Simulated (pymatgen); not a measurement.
# Na₂CaMgP₂O₈ in two crystal structures

Na₂CaMgP₂O₈ is shown here in two structures: trigonal P3̄m1 with a = 5.309 Å and c = 7.237 Å, and monoclinic P2₁/c with a = 9.120 Å, b = 5.198 Å, c = 13.370 Å and β = 90.8°. Both patterns are computed, not measured: kinematic X-ray intensities for X-rays of 1.39222 Å from 2° to 30°, with B factors of 0.6 to 1.1 Å² and neutral spherical atoms. Lines under 1 % of the strongest are left out.

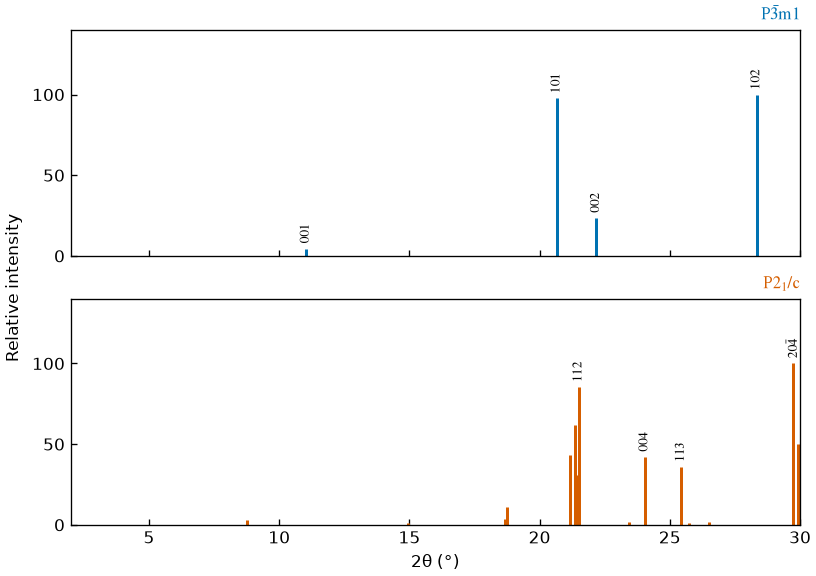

A line at 28.34° (100 %) points to P3̄m1: P2₁/c has none within 0.6° of it. A line at 29.73° (100 %) points to P2₁/c: P3̄m1 has none within 0.6° of it. The P3̄m1 form takes 12.6 Å³ an atom, the P2₁/c form 11.3 Å³. The simulation doesn't tell which of the two is stable.

What the underlying runs cost (pymatgen, X-ray powder pattern, Na2CaMgP2O8): 2 runs, 1.3 to 1.4 s each, on 1 thread of Intel Xeon 6975P-C (Granite Rapids), shared host.
